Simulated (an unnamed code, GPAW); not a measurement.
## Polarisability and absorbance of two-dimensional BiP (model structure)

A sheet has no bulk dielectric constant, so the results for BiP (model structure) are given per area. The structure is a model built here, which may or may not match a known phase. The cell is first relaxed with the unnamed code.

Method: DFT, revPBE, plane-wave PAW (GPAW data sets), scalar-relativistic, RPA, optical limit, in GPAW 26.7.0.

**1. The structure**

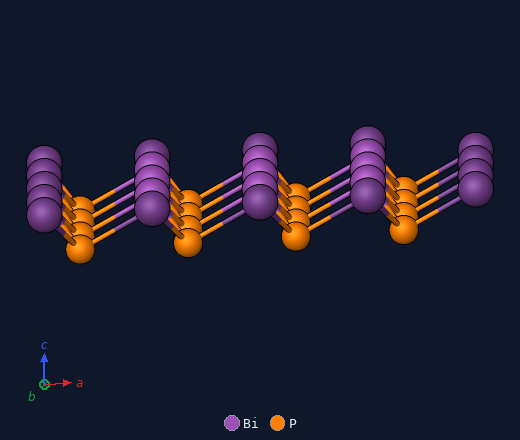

The cell as given, nearly edge on (bismuth purple, phosphorus orange). 3×3×1 cells are drawn. Some periodic images of atoms are drawn too.

The cell holds 2 atoms: 1 Bi and 1 P. Its edges and angles: a = 4.111 Å, b = 4.111 Å, c = 26.508 Å, α = 90.0°, β = 90.0°, γ = 60.0°. All As replaced by Bi in a single layer of AsP. Vacuum lies along c. The height across the vacuum is the one that the program set for its solve, not the one typed.

**2. Relaxation**

Spectra hang on bond lengths, so the cell is first brought to its minimum.

This step: DFT, revPBE, plane-wave PAW, default files, scalar-relativistic, relaxation (unnamed code).

input.yaml reads:

```yaml
crystal:
  lattice:
    - [4.1108635524, -2.9e-09, 0.0]
    - [2.0554317787, 3.5601122665, 0.0]
    - [0.0, 0.0, 17.21363121]
  atoms:
    - { symbol: Bi, position: [0.6666666667, 0.6666666667, 0.53932318] }
    - { symbol: P, position: [0.0, 0.0, 0.46067682] }
  periodic: [true, true, false]
kpoints:
  mp_grid: { grid: [6, 6, 1] }
scf:
  occupations: { method: fermi_dirac, width: 0.05 }
hamiltonian:
  xc: revpbe
output:
  forces: true
  stress: true
relax:
  f_tol: 0.02
  max_steps: 50
  cell: {}
```

Command:

```sh
> dft run input.yaml --threads 1 --pin off --max-ram 4096MiB --backend cpu --events-out ev --progress --plain --runs-dir out
```

Numbers of over 12 decimals in the logs are rounded to 6 here.

Output:

```text
Warning: crystal.periodic: the lattice vector that does not repeat stood 0.000° off the slab's normal, 17.214 Å along it as the deck builds it. The run solves the slab on a vector along the normal, 26.508 Å long, with every atom where it was (on the deck's vector they left 15.86 Å outside them, and the widest stretch free of ions among them is 1.35 Å). A fractional position that the run reports is one of the run's ce [...]
crystal.periodic: the lattice vector that does not repeat stood 0.000° off the slab's normal, 17.214 Å along it as the deck builds it. The run solves the slab on a vector along the normal, 26.508 Å long, with every atom where it was (on the deck's vector they left 15.86 Å outside them, and the widest stretch free of ions among them is 1.35 Å). A fractional position that the run reports is one of the run's cell, which [...]
Engine: dft, aarch64-unknown-linux-gnu
Pseudopotentials: kind: paw
Pseudopotential: Bi, paw, valence charge 15, recommended cutoff 420 eV (normal), Bi.paw
Pseudopotential: P, paw, valence charge 5, recommended cutoff 420 eV (normal), P.paw
Functional definition: revPBE
  parameter kappa = 1.245
  parameter beta = 0.066725
  exchange = pbe_x(kappa = kappa, mu = beta*pi^2/3)
  correlation = pbe_c(beta = beta)
Crystal: 2 atoms, lattice volume = 387.942 Å³
Basis set: ecut = 420 eV, 7541 PW (Γ), exchange–correlation on 60×60×360 points (8 copies of the dense FFT grid, shifted against one another)
Bands: 14, of which v1, the nominal top of the filled ones, is band 10 counted from 1 (9 counted from 0)
Symmetry: 6 space group operations
Space group: P3m1 (ITA 156), of the structure as read, at distance tolerance 7.3e-5 Å
k-points: 7 of 36 (time reversal used)
Non-local potential: Bi, projectors of the file, l = 0: 2, l = 1: 2, l = 2: 2, l = 3: 2
Non-local potential: P, projectors of the file, l = 0: 2, l = 1: 2, l = 2: 2
PAW form: soft (Blöchl's): semilocal exchange-correlation on the pseudo side does not see the compensation charge
PAW frozen core: Bi, regenerated for the run's functional, and the local potential with it (the file was generated under x = pbe(κ = 0.804, μ = 0.219515), c = pbe(β = 0.066725))
PAW frozen core: P, regenerated for the run's functional, and the local potential with it (the file was generated under x = pbe(κ = 0.804, μ = 0.219515), c = pbe(β = 0.066725))
PAW one-centre angular grid: Bi, 590 points (default); XC on 64 Gauss nodes
PAW one-centre angular grid: P, 110 points (default); XC on 64 Gauss nodes
Initial density: superposition of atomic densities (neutral atoms: chi_scale 0, normalization atom), corrected by the library's trained network
Initial wavefunctions: pseudopotential atomic-orbital guess
Functional: x = revpbe(κ = 1.245, μ = 0.219515), c = pbe(β = 0.066725)
SCF iter   1: F=—  HF=-13165.221053 eV  |F-HF|=—  |Δ(HF+E_count)|=         —  Δρ=1.24e-3  dr2=1.10e-2  ethr=1.77e-3  ⟨swp⟩=11.7  Hψ=928  notcnv=0
preconditioner: auto → none  [insulator: Δε(μ)=0.497 eV  Ē_g=8.382 eV  σ=0.050 eV  W_gap=0.98  n_scr=14 (ndim 8)  ℏωp=6.0 eV  f_vac=0.776  D(μ)=0.03/eV (n_scr^D=0)  ε∞_Penn≈1.5]
SCF iter   2: F=—  HF=-13165.221452 eV  |F-HF|=—  |Δ(HF+E_count)|=   3.99e-4  Δρ=4.07e-4  dr2=3.06e-3  ethr=5.48e-5  ⟨swp⟩=3.0  Hψ=272  notcnv=0
SCF iter   3: F=—  HF=-13165.222651 eV  |F-HF|=—  |Δ(HF+E_count)|=   1.20e-3  Δρ=5.04e-4  dr2=8.85e-3  ethr=1.53e-5  ⟨swp⟩=3.9  Hψ=209  notcnv=0  recentre
SCF iter   4: F=—  HF=-13165.221765 eV  |F-HF|=—  |Δ(HF+E_count)|=   8.86e-4  Δρ=2.17e-4  dr2=5.99e-4  ethr=1.53e-5  ⟨swp⟩=2.3  Hψ=132  notcnv=0
SCF iter   5: F=—  HF=-13165.222339 eV  |F-HF|=—  |Δ(HF+E_count)|=   5.74e-4  Δρ=5.88e-5  dr2=2.14e-5  ethr=3.00e-6  ⟨swp⟩=3.0  Hψ=159  notcnv=0
SCF iter   6: F=—  HF=-13165.222394 eV  |F-HF|=—  |Δ(HF+E_count)|=   5.43e-5  Δρ=2.54e-5  dr2=2.46e-6  ethr=1.07e-7  ⟨swp⟩=3.9  Hψ=214  notcnv=0
SCF iter   7: F=—  HF=-13165.222397 eV  |F-HF|=—  |Δ(HF+E_count)|=   3.26e-6  Δρ=6.95e-6  dr2=2.26e-7  ethr=1.23e-8  ⟨swp⟩=3.1  Hψ=200  notcnv=0
SCF iter   8: F=-13165.222397 eV  HF=-13165.222397 eV  |F-HF|=2.96e-8  |Δ(HF+E_count)|=   3.42e-7  Δρ=1.76e-6  dr2=1.02e-8  ethr=5.00e-10  ⟨swp⟩=7.0  Hψ=460  notcnv=0
SCF 1 converged in 8 iterations: F = -13165.222397 eV  dr2 = 1.02e-8
  greatest PAW one-centre occupation: 0.987 electrons in one spin orbital (limit 2), on the Bi atom at site 0 (counted from 0), in its partial waves of l = 2
relax step   1: F+E_penalty+E_count = -13165.22239723 eV  Δ(F+E_penalty+E_count) = +0.000e0 eV  max|allowed force component| = 3.922e-1 eV/Å  Δτ_max = 0.0000 Å  P = -1.475 N/m  Ω = 387.942 Å³  fix = [c, alpha, beta]  reactions: c +0.000 N/m  (8 SCF iters, dr2 threshold 1.00e-7 eV, accepted)
Crystal: 2 atoms, lattice volume = 363.619 Å³
Basis set: ecut = 420 eV, 7157 PW (Γ), exchange–correlation on 60×60×360 points (8 copies of the dense FFT grid, shifted against one another)
Initial density: handed on by an earlier stage of this run
Initial wavefunctions: those handed on with the density
iter 1 solved again at ethr=2.96e-4 eV; its pass at ethr=3.10e-3 eV (dr2=5.91e-2 eV) is discarded
SCF iter   1: F=—  HF=-13165.209878 eV  |F-HF|=—  |Δ(HF+E_count)|=         —  Δρ=3.21e-3  dr2=5.95e-2  ethr=2.96e-4  ⟨swp⟩=2.1  Hψ=1039  notcnv=0
preconditioner: auto → none  [insulator: Δε(μ)=1.276 eV  Ē_g=8.167 eV  σ=0.050 eV  W_gap=1.00  n_scr=14 (ndim 8)  ℏωp=6.2 eV  f_vac=0.766  D(μ)=0.00/eV (n_scr^D=0)  ε∞_Penn≈1.6]
SCF iter   2: F=—  HF=-13165.192718 eV  |F-HF|=—  |Δ(HF+E_count)|=   1.72e-2  Δρ=1.47e-3  dr2=1.25e-2  ethr=2.96e-4  ⟨swp⟩=3.7  Hψ=222  notcnv=0
SCF iter   3: F=—  HF=-13165.201000 eV  |F-HF|=—  |Δ(HF+E_count)|=   8.28e-3  Δρ=1.77e-3  dr2=1.06e-1  ethr=6.23e-5  ⟨swp⟩=3.4  Hψ=202  notcnv=0  recentre
SCF iter   4: F=—  HF=-13165.191457 eV  |F-HF|=—  |Δ(HF+E_count)|=   9.54e-3  Δρ=7.07e-4  dr2=4.32e-3  ethr=6.23e-5  ⟨swp⟩=3.4  Hψ=173  notcnv=0
SCF iter   5: F=—  HF=-13165.191175 eV  |F-HF|=—  |Δ(HF+E_count)|=   2.82e-4  Δρ=1.70e-4  dr2=6.14e-5  ethr=2.16e-5  ⟨swp⟩=2.0  Hψ=134  notcnv=0
SCF iter   6: F=—  HF=-13165.191172 eV  |F-HF|=—  |Δ(HF+E_count)|=   2.82e-6  Δρ=2.86e-5  dr2=7.08e-6  ethr=3.07e-7  ⟨swp⟩=3.4  Hψ=209  notcnv=0
SCF iter   7: F=—  HF=-13165.191171 eV  |F-HF|=—  |Δ(HF+E_count)|=   1.09e-6  Δρ=1.08e-5  dr2=3.69e-7  ethr=3.54e-8  ⟨swp⟩=2.7  Hψ=159  notcnv=0
SCF iter   8: F=-13165.191171 eV  HF=-13165.191171 eV  |F-HF|=5.19e-9  |Δ(HF+E_count)|=   1.05e-7  Δρ=2.86e-6  dr2=1.99e-8  ethr=1.00e-9  ⟨swp⟩=7.0  Hψ=457  notcnv=0
SCF 2 converged in 8 iterations: F = -13165.191171 eV  dr2 = 1.99e-8
[...]
SCF iter   1: F=—  HF=-13165.286183 eV  |F-HF|=—  |Δ(HF+E_count)|=         —  Δρ=2.26e-3  dr2=3.06e-2  ethr=1.53e-4  ⟨swp⟩=2.6  Hψ=970  notcnv=0
preconditioner: auto → none  [insulator: Δε(μ)=1.088 eV  Ē_g=8.307 eV  σ=0.050 eV  W_gap=1.00  n_scr=14 (ndim 8)  ℏωp=6.1 eV  f_vac=0.778  D(μ)=0.00/eV (n_scr^D=0)  ε∞_Penn≈1.5]
SCF iter   2: F=—  HF=-13165.276538 eV  |F-HF|=—  |Δ(HF+E_count)|=   9.65e-3  Δρ=9.91e-4  dr2=2.85e-3  ethr=1.53e-4  ⟨swp⟩=3.4  Hψ=200  notcnv=0
SCF iter   3: F=—  HF=-13165.276652 eV  |F-HF|=—  |Δ(HF+E_count)|=   1.15e-4  Δρ=5.84e-4  dr2=6.32e-3  ethr=1.42e-5  ⟨swp⟩=3.9  Hψ=189  notcnv=0
SCF iter   4: F=—  HF=-13165.277015 eV  |F-HF|=—  |Δ(HF+E_count)|=   3.62e-4  Δρ=5.24e-4  dr2=9.44e-3  ethr=1.42e-5  ⟨swp⟩=3.3  Hψ=203  notcnv=0
SCF iter   5: F=—  HF=-13165.276055 eV  |F-HF|=—  |Δ(HF+E_count)|=   9.60e-4  Δρ=1.65e-4  dr2=5.75e-4  ethr=1.42e-5  ⟨swp⟩=2.1  Hψ=124  notcnv=0
SCF iter   6: F=—  HF=-13165.276003 eV  |F-HF|=—  |Δ(HF+E_count)|=   5.23e-5  Δρ=2.82e-5  dr2=1.39e-5  ethr=2.87e-6  ⟨swp⟩=2.1  Hψ=127  notcnv=0
SCF iter   7: F=—  HF=-13165.275986 eV  |F-HF|=—  |Δ(HF+E_count)|=   1.63e-5  Δρ=4.46e-6  dr2=9.26e-8  ethr=6.96e-8  ⟨swp⟩=2.1  Hψ=186  notcnv=0
SCF iter   8: F=—  HF=-13165.276011 eV  |F-HF|=—  |Δ(HF+E_count)|=   2.51e-5  Δρ=1.64e-6  dr2=1.20e-8  ethr=4.63e-10  ⟨swp⟩=4.0  Hψ=240  notcnv=0
SCF iter   9: F=—  HF=-13165.276011 eV  |F-HF|=—  |Δ(HF+E_count)|=   2.56e-9  Δρ=5.72e-7  dr2=1.08e-9  ethr=5.99e-11  ⟨swp⟩=3.1  Hψ=177  notcnv=0
SCF iter  10: F=—  HF=-13165.276011 eV  |F-HF|=—  |Δ(HF+E_count)|=  1.06e-10  Δρ=2.50e-7  dr2=3.09e-10  ethr=5.39e-12  ⟨swp⟩=2.4  Hψ=183  notcnv=0
SCF iter  11: F=-13165.276011 eV  HF=-13165.276011 eV  |F-HF|=5.46e-12  |Δ(HF+E_count)|=  8.37e-11  Δρ=3.48e-8  dr2=7.86e-12  ethr=1.00e-12  ⟨swp⟩=8.3  Hψ=723  notcnv=0
SCF 3 converged in 11 iterations: F = -13165.276011 eV  dr2 = 7.86e-12
relax step   3: F+E_penalty+E_count = -13165.27601130 eV  Δ(F+E_penalty+E_count) = -5.361e-2 eV  max|allowed force component| = 7.021e-2 eV/Å  Δτ_max = 0.0396 Å  P = -1.353 N/m  Ω = 376.060 Å³  energy of the carried Pulay correction = +2.773e-4 eV  fix = [c, alpha, beta]  reactions: c -0.000 N/m  (11 SCF iters, accepted)
[...]
relax step   4: F+E_penalty+E_count = -13165.29005805 eV  Δ(F+E_penalty+E_count) = -1.405e-2 eV  max|allowed force component| = 1.045e-1 eV/Å  Δτ_max = 0.0066 Å  P = -1.126 N/m  Ω = 370.903 Å³  energy of the carried Pulay correction = +4.003e-4 eV  fix = [c, alpha, beta]  reactions: c -0.000 N/m  (6 SCF iters, dr2 threshold 2.00e-7 eV, accepted)
[...]
relax step   5: F+E_penalty+E_count = -13165.31382239 eV  Δ(F+E_penalty+E_count) = -2.376e-2 eV  max|allowed force component| = 5.752e-2 eV/Å  Δτ_max = 0.0156 Å  P = +0.071 N/m  Ω = 351.147 Å³  energy of the carried Pulay correction = +8.877e-4 eV  fix = [c, alpha, beta]  reactions: c +0.000 N/m  (7 SCF iters, dr2 threshold 2.00e-7 eV, accepted)
[...]
relax step   6: F+E_penalty+E_count = -13165.31419127 eV  Δ(F+E_penalty+E_count) = -3.689e-4 eV  max|allowed force component| = 4.197e-3 eV/Å  Δτ_max = 0.0044 Å  P = -0.000 N/m  Ω = 352.857 Å³  energy of the carried Pulay correction = +8.445e-4 eV  fix = [c, alpha, beta]  reactions: c -0.000 N/m  (5 SCF iters, dr2 threshold 2.00e-7 eV, accepted)
Basis set: ecut = 420 eV, 7001 PW (Γ), exchange–correlation on 54×54×360 points (8 copies of the dense FFT grid, shifted against one another)
Initial wavefunctions: pseudopotential atomic-orbital guess (no wavefunctions were taken with the density)
iter 1 solved again at ethr=1.06e-6 eV; its pass at ethr=3.10e-3 eV (dr2=2.12e-4 eV) is discarded
SCF iter   1: F=—  HF=-13165.313377 eV  |F-HF|=—  |Δ(HF+E_count)|=         —  Δρ=4.09e-5  dr2=1.16e-6  ethr=1.06e-6  ⟨swp⟩=5.4  Hψ=1366  notcnv=0
preconditioner: auto → none  [insulator: Δε(μ)=1.437 eV  Ē_g=8.536 eV  σ=0.050 eV  W_gap=1.00  n_scr=14 (ndim 8)  ℏωp=6.3 eV  f_vac=0.774  D(μ)=0.00/eV (n_scr^D=0)  ε∞_Penn≈1.5]
SCF iter   2: F=—  HF=-13165.313401 eV  |F-HF|=—  |Δ(HF+E_count)|=   2.47e-5  Δρ=1.92e-5  dr2=2.26e-7  ethr=5.78e-9  ⟨swp⟩=3.3  Hψ=214  notcnv=0
SCF iter   3: F=—  HF=-13165.313402 eV  |F-HF|=—  |Δ(HF+E_count)|=   5.55e-7  Δρ=5.06e-6  dr2=6.19e-7  ethr=1.13e-9  ⟨swp⟩=3.6  Hψ=214  notcnv=0  recentre
SCF iter   4: F=—  HF=-13165.313402 eV  |F-HF|=—  |Δ(HF+E_count)|=   4.40e-8  Δρ=4.23e-6  dr2=2.18e-7  ethr=1.13e-9  ⟨swp⟩=3.0  Hψ=164  notcnv=0
SCF iter   5: F=—  HF=-13165.313402 eV  |F-HF|=—  |Δ(HF+E_count)|=   1.74e-9  Δρ=9.56e-7  dr2=1.29e-9  ethr=1.09e-9  ⟨swp⟩=1.7  Hψ=104  notcnv=0
SCF iter   6: F=—  HF=-13165.313402 eV  |F-HF|=—  |Δ(HF+E_count)|=   1.52e-9  Δρ=2.25e-7  dr2=1.58e-10  ethr=6.43e-12  ⟨swp⟩=3.7  Hψ=219  notcnv=0
SCF iter   7: F=-13165.313402 eV  HF=-13165.313402 eV  |F-HF|=1.82e-11  |Δ(HF+E_count)|=  1.04e-10  Δρ=5.81e-8  dr2=8.14e-12  ethr=1.00e-12  ⟨swp⟩=7.9  Hψ=692  notcnv=0
SCF 7 converged in 7 iterations: F = -13165.313402 eV  dr2 = 8.14e-12
relax step   7: F+E_penalty+E_count = -13165.31340176 eV  Δ(F+E_penalty+E_count) = +7.895e-4 eV  max|allowed force component| = 4.080e-3 eV/Å  Δτ_max = 0.0000 Å  P = -0.001 N/m  Ω = 352.857 Å³  fix = [c, alpha, beta]  reactions: c -0.000 N/m  stress off target by 1.35e-3 N/m on what of the cell is left free  SCF on the basis re-selected at this cell (its energy is not comparable with the rows above)  (7 SCF iters)
basis re-selected at this cell: Δ(F+E_penalty+E_count) = +7.895e-4 eV, ΔP = -0.001 N/m vs the last step (what re-selecting the basis moved, of the pressure what is left beyond the Pulay correction that the steps carried, after the strain that the cell walked since its last selection, with what the two solves' SCF thresholds leave and, on support functions, any second-order correction that the steps lacked; it is no measure of the basis error at this ecutwfc). The dense FFT grid was sized anew with the basis: this SCF ran on 27×27×180 points, the steps before it on 30×30×180, so part of this shift can come from that change (see relax.cell in the input reference). [rest of the remark cut]
SCF converged after 7 iterations
Free energy (F): -13165.313402 eV
Harris-Foulkes:  -13165.313402 eV  (|F-HF|=1.82e-11)
Internal energy: -13165.313402 eV  (E = F + TS)
E sigma→0 (E₀):  -13165.313402 eV
Entropy (-TS):   -0.000000 eV (-0.000 meV/atom)
Fermi energy:    -4.436411 eV
--- Per-component energies (eV) ---
  E_band       = -371.636578
  E_kinetic    = 369.260863
  E_local      = -17057.420255  (includes V_loc(G=0)·N_el)
  E_nonlocal   = 593.508186
  E_hartree    = 8109.323017
  E_xc         = -210.819043
  E_vxc        = -201.843300  (∫ρ·V_xc dr)
  E_paw        = -11246.399933  (= ΣΔE_a)
  E_vpaw       = -293.787780  (= ΣTr[D̂ρ^β])
  E_aug_tail   = -0.000414  (compensation charges beyond the density's cutoff)
  E_ewald      = 6277.216554
  E_core_change = 0.017624  (= ΣΔE_core)
  E_smearing   = -0.000000  (= −TS)
  E_closure    = -0.000000  (closes the sum)
  Σ components = -13165.313402   (vs F -13165.313402, Δ=0.00e0)
--- Forces (eV/Å), atoms counted from 1 ---
  atom   1  Bi    -0.00000000    -0.00000000    -0.00407969
  atom   2  P      0.00000000     0.00000000     0.00407934
  max |Σ_I F_I| component: 3.49e-7 eV/Å
--- 2D stress c σ (N/m, compression-positive) ---
       -0.001354      -0.000000      -0.000000
        0.000000      -0.001354      -0.000000
       -0.000000      -0.000000      -0.000000
  P = ½ c Tr σ = -0.0014 N/m
--- Relaxed structure (6 steps of the walk, 5 accepted, 1 SCFs on fresh bases) ---
  F+E_penalty+E_count = -13165.31340176 eV   max|allowed force component| = 4.080e-3 eV/Å   (the final SCF, on the basis selected at the relaxed cell)
  cell:  # Å, volume = 352.8566 Å³
    - [3.920566, -2.75943764264818e-9, 0]
    - [1.960283, 3.395310, 0]
    - [0, 0, 26.507579]
  atoms:
    - { symbol: Bi, position: [0.666667, 0.666667, 0.352394] }
    - { symbol: P, position: [1.2335811386160037e-17, 0, 0.296991] }
```

The job ended after 27 s (1 thread of Arm Neoverse V1, shared host; peak memory 0.52 GiB).

With the open boundary the program solves in a cell lengthened to 26.5 Å along the normal; volumes below are of that cell.

Step by step:

| step | energy less that of the first step (eV) | largest force component (eV/Å) | volume (Å³) |
| --- | --- | --- | --- |
| 1 | 0.0000 | 0.3922 | 387.94 |
| 2 | 0.0312 | 1.3773 | 363.62 |
| 3 | -0.0536 | 0.0702 | 376.06 |
| 4 | -0.0677 | 0.1045 | 370.90 |
| 5 | -0.0914 | 0.0575 | 351.15 |
| 6 | -0.0918 | 0.0042 | 352.86 |
| 7* | -0.0910 | 0.0041 | 352.86 |

Relaxation steps marked * repeat the geometry before them on a plane-wave basis chosen anew for their cell, so energy and pressure can jump there. Relaxation step 2 was tried and not accepted.

The run keeps the 6 symmetry operations that it works with, so distortions that break them were not tested.

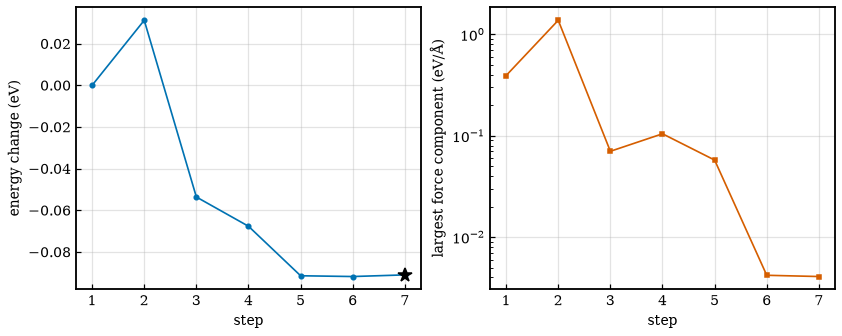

Energy and largest force along the relaxation. Stars mark steps on a basis chosen anew.

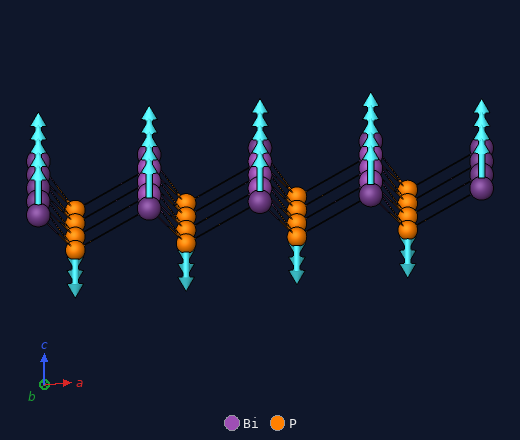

Displacements in the relaxation, exaggerated, measured against the changing cell; the longest in the cell stands for 0.06 Å. 3×3×1 cells are drawn. Some periodic images of atoms are drawn too.

| cell as run | before | after | change |
| --- | --- | --- | --- |
| a (Å) | 4.111 | 3.921 | -4.6 % |
| b (Å) | 4.111 | 3.921 | -4.6 % |

The atoms that moved most (Å, along periodic axes as changes of fractional coordinates times the final cell, across vacuum about the mean position):

| atom | dx | dy | dz | length |
| --- | --- | --- | --- | --- |
| Bi1 | 0.000 | 0.000 | 0.057 | 0.057 |
| P2 | 0.000 | 0.000 | -0.057 | 0.057 |

Final coordinates:

```xyz
2
Lattice="3.9206 0.0000 0.0000 1.9603 3.3953 0.0000 0.0000 0.0000 26.5076" Properties=species:S:1:pos:R:3
Bi    3.9206    2.2635    9.3411
P     0.0000    0.0000    7.8725
```

The relaxation ends with a largest force component of 0.0041 eV/Å.

(Continued in part 2 of 2.)

[Machine, clock and banner lines and Python warnings are left out of the logs.]

[Logs are printed without paths, hosts, clocks, repeated set-up lines and the standing remarks that a program may print on its own settings, such as how far it seeks lower states.]

[Hosts, paths, dates, database ids (printed as entryN), source tags and the programs' standing remarks are cut or masked in the printed files.]
